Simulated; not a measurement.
# How KF refracts light

Carobbiite (KF), cubic, space group Fm3̄m (No. 225), with a = 5.344 Å. The run used PBE, from independent transitions between the bands, on a mesh of 12 × 12 × 12 k-points with the bands interpolated in between, with Gaussian lines of 0.17 eV full width. The curves follow from the dielectric function.

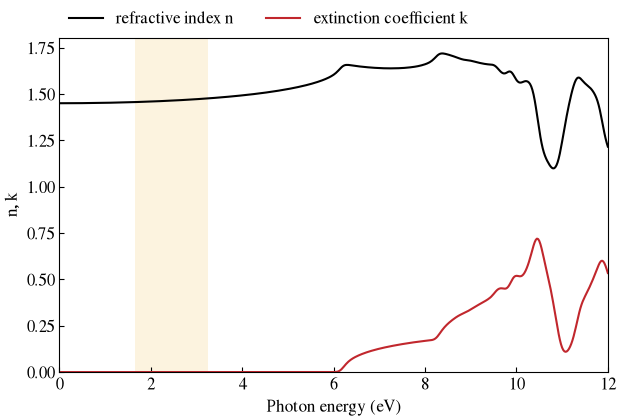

Far below the gap n is 1.45, and at 3 eV it has grown to 1.47. The smallest vertical gap is 6.18 eV. k, which sets how fast the wave dies away, is largest at 10.4 eV (0.72). Visible light is shaded. All of it lies below the calculated gap, so a perfect crystal would be colourless at this level.

Excitons, which would raise the index near the gap, are left out. Local fields are left out too. Since PBE tends to underestimate gaps, a measured index is probably lower.

Run time: 4.4 s on 4 threads of Arm Neoverse V1, shared host (SCF, optical response and bands, PBE, KF, 2 atoms, k-mesh 7×7×7, cutoff 420 eV, dense mesh 12×12×12).
